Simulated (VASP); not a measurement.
# MoTe₂: zone-centre modes as displacements

MoTe₂ (space group P6₃/mmc, No. 194); a = 3.474 Å and c = 13.769 Å. The arrows show how the atoms move in one of the vibrations at the zone centre; half a period later all arrows turn round. Modes computed with LDA in VASP, at the computed lattice constants.

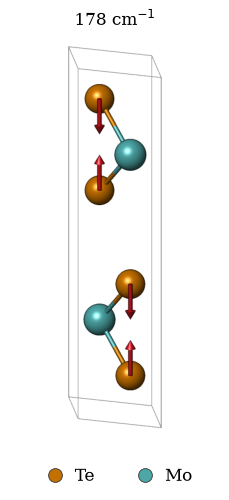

The mode at 178 cm⁻¹: the Mo atoms stay at rest and the Te atoms move. It absorbs no infrared light.

Cost of the run (VASP, DFPT phonons and dielectric response, LDA, Te2Mo, 6 atoms, k-mesh 8×8×2, cutoff 450 eV): 5.9 min of wall time on 4 MPI ranks of AMD EPYC 9R45 (Zen 5), shared host.
